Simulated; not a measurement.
# Phonons of GaP

GaP, cubic, space group F4̄3m (No. 216); a = 5.506 Å. The plot shows phonons computed with PBE by density-functional perturbation theory on 4 × 4 × 4 wavevectors (a plane-wave cutoff of 420 eV and 8 × 8 × 8 k-points), at the computed lattice constants. Acoustic and optical branches have colours of their own. The density of states beside it is slightly smoothed.

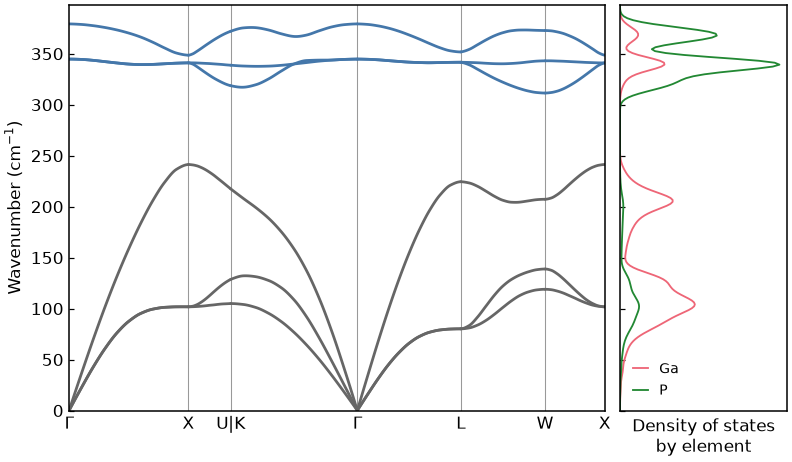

A gap from 241 to 311 cm⁻¹ parts the acoustic from the optical branches. Under the gap Ga carries about 85 % of the kinetic energy, over it P carries about 85 %. Half of the modes lie below 241 cm⁻¹, and the density of states is highest near 339 cm⁻¹. At 300 K the thermal energy kT corresponds to 209 cm⁻¹; the harmonic heat capacity then reaches 88 % of the classical 3R per mole of atoms. The zero-point energy comes to 44.4 meV per atom. Close to Γ the long-range electric field of the longitudinal optical vibrations matters: towards X the highest mode starts at 379 cm⁻¹, while without that field no zone-centre mode would lie above 345 cm⁻¹.

| point | frequencies (cm⁻¹) |
| --- | --- |
| Γ | 0.0 (3×), 345 (2×), 379 |
| X | 102 (2×), 241, 341 (2×), 348 |
| U, K | 105, 129, 217, 319, 339, 372 |
| L | 80.1 (2×), 224, 342 (2×), 352 |
| W | 119, 139, 207, 311, 343, 373 |

Run time: 1.8 min on 2 threads of Intel Xeon 6975P-C (Granite Rapids), shared host (DFPT phonons, PBE, GaP, 2 atoms, k-mesh 8×8×8, cutoff 420 eV, q-mesh 4×4×4).
